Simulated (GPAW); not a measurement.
# RbH: electron bands with and without spin–orbit coupling

RbH (space group Fm3̄m, No. 225), a = 6.037 Å. Bands by LDA in GPAW; spin–orbit coupling was added to the finished states, not iterated to self-consistency. Each panel has its zero at its own valence-band top.

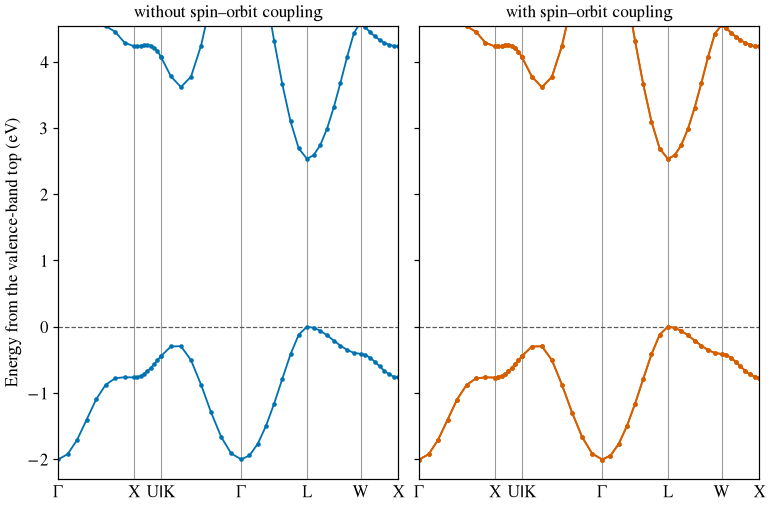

The gap on this path stays at 2.54 eV to within 0.01 eV.

Values given without a source come from calculations.

Measured cost of this study's runs, whether or not they are used above (GPAW, LDA, RbH, 2 atoms, cutoff 600 eV), all on 4 MPI ranks of Arm Neoverse V2, shared host:

| run | k-mesh | wall time |
| --- | --- | --- |
| SCF | 8×8×8 | 4.6 s |
| bands | – | 5.1 s |

Each time is that of one step. Some steps read the files of earlier runs, which need not all be listed here.
